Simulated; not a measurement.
Single-point calculation, with input and output: CH$_{12}$O$_{3}$Si$_{4}$

- system: CH$_{12}$O$_{3}$Si$_{4}$
- method: RKS BLYP-D4/def2-TZVPP

The geometry comes from this level: PBE0-D4/def2-TZVP.

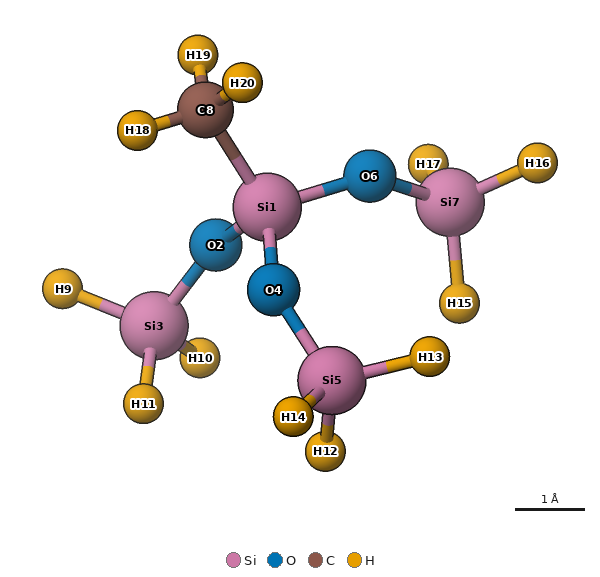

The input geometry (ball-and-stick view, seen at a tilt; atoms are numbered from 1 in the order of the input). Bond lengths as drawn: C–H 1.09 Å, C–Si 1.84 Å, H–Si 1.48 to 1.49 Å and O–Si 1.63 to 1.64 Å.

## Input
```yaml
crystal:
  periodic: [false, false, false]
  atoms:
    - {symbol: Si, position_ang: [0.223461, 0.102030, 1.014836]}
    - {symbol: O, position_ang: [1.130884, -0.900428, 0.107465]}
    - {symbol: Si, position_ang: [2.199423, -1.054231, -1.119306]}
    - {symbol: O, position_ang: [0.166637, 1.558906, 0.289920]}
    - {symbol: Si, position_ang: [-0.580245, 2.420543, -0.883431]}
    - {symbol: O, position_ang: [-1.278218, -0.522399, 1.091309]}
    - {symbol: Si, position_ang: [-2.320275, -1.416963, 0.198446]}
    - {symbol: C, position_ang: [0.918238, 0.277833, 2.708008]}
    - {symbol: H, position_ang: [3.500522, -1.524933, -0.580605]}
    - {symbol: H, position_ang: [1.679689, -2.049577, -2.089777]}
    - {symbol: H, position_ang: [2.394535, 0.249180, -1.806378]}
    - {symbol: H, position_ang: [-0.296054, 1.829660, -2.217500]}
    - {symbol: H, position_ang: [-2.049935, 2.424657, -0.662642]}
    - {symbol: H, position_ang: [-0.065375, 3.810242, -0.835879]}
    - {symbol: H, position_ang: [-2.296174, -0.971524, -1.221093]}
    - {symbol: H, position_ang: [-3.682946, -1.227393, 0.751330]}
    - {symbol: H, position_ang: [-1.952266, -2.854366, 0.259483]}
    - {symbol: H, position_ang: [1.909963, 0.734045, 2.673332]}
    - {symbol: H, position_ang: [1.005776, -0.697549, 3.191107]}
    - {symbol: H, position_ang: [0.273890, 0.908539, 3.324038]}
basis:
  gaussian: {orbitals: def2-TZVPP}
hamiltonian: {xc: {name: BLYP}, dispersion: d4}
```

Hardware: 5 CPU threads and a GPU, shared host.

Run as:
```bash
dft run in.yaml --threads 5 --pin off --events-out ev --progress --plain --max-ram 66560MiB --backend cuda --devices 0, --max-vram 37GiB
```

## Log
```
Functional definition: BLYP
  name "BLYP"
  cite "Becke, Phys. Rev. A 38, 3098 (1988) doi:10.1103/PhysRevA.38.3098"
  cite "Lee, Yang & Parr, Phys. Rev. B 37, 785 (1988) doi:10.1103/PhysRevB.37.785"
  parameter beta = 0.0042
  parameter a = 0.04918
  parameter b = 0.132
  parameter c = 0.2533
  parameter d = 0.349
  exchange = b88_x(beta = beta)
  correlation = lyp_c(a = a, b = b, c = c, d = d)
2493 factors; their error is unknown
mean field evaluation 1: about -38867.0726 eV, gradient 1.3e2 eV
mean field evaluation 2: about -38762.2008 eV, gradient 2.5e2 eV
mean field evaluation 4: about -38892.9413 eV, gradient 2.1e1 eV
mean field evaluation 8: about -38893.8914 eV, gradient 3.6e-1 eV
mean field evaluation 16: about -38893.8152 eV, gradient 3.6e-3 eV
mean field -38893.81517199 eV, -1429.3213443960 hartree, gradient 8.1e-5 eV, S^2 0.000000; 0 other end points of the search recorded, 0 dependent functions left out
reference -38893.81571280 eV, -1429.3213642703 hartree; 49, 49 occupied and 411, 411 virtual orbitals, 2493 factors
Total energy: -38895.08791396 eV, -1429.3681168005 hartree
```

## Key numbers

- outcome: converged
- total energy: −38895.0879 eV
- mean-field energy: −38893.8157 eV
- dispersion energy: −1.2722 eV
- SCF solution under orbital rotations: stable
- wall time: 2.6 s (CPU time 4.8 s)
- peak memory: 1.4 GiB

Hardware used: one NVIDIA H100 GPU, with 5 threads of AMD EPYC 7R13. The machine and GPU were shared, and the program was a development build.
